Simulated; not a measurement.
# Lattice vibrations of AgAuTe₄ along high-symmetry lines

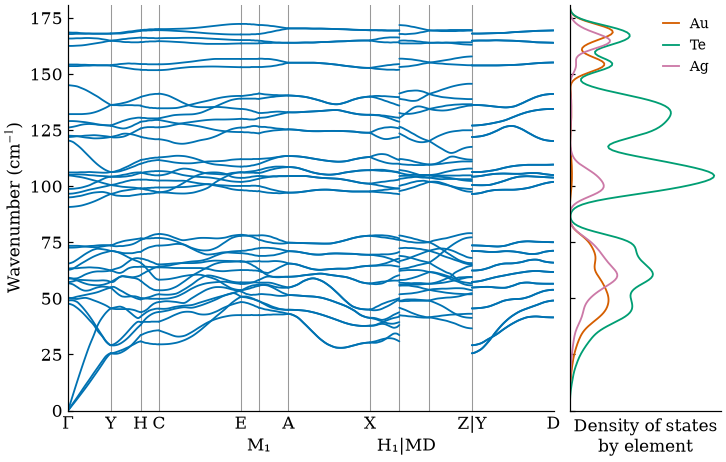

AgAuTe₄ (space group P2/c, No. 13), a = 8.842 Å, b = 4.359 Å, c = 10.115 Å and β = 124.3°. The phonons were computed with PBEsol by linear response on a 2 × 4 × 1 mesh of wavevectors (a plane-wave cutoff of 420 eV and 6 × 8 × 4 k-points), at the computed lattice constants. The density of states is smoothed a little.

On the lines shown the spectrum ends at 172 cm⁻¹, at E. Between 79.0 and 90.7 cm⁻¹ there are no modes; this gap parts the lower 16 branches from the upper 20 on these lines. Half of the modes lie below 100 cm⁻¹.

Along one cell axis the force constants reach over a single cell, so the dispersion in that direction is only rough.

Measured cost: 69 s on 1 × NVIDIA GB200 (shared by up to 2 runs) with 16 threads of Arm Neoverse V2, shared host (DFPT phonons, PBEsol, AgTe4Au, 12 atoms, k-mesh 6×8×4, cutoff 420 eV, q-mesh 2×4×1).
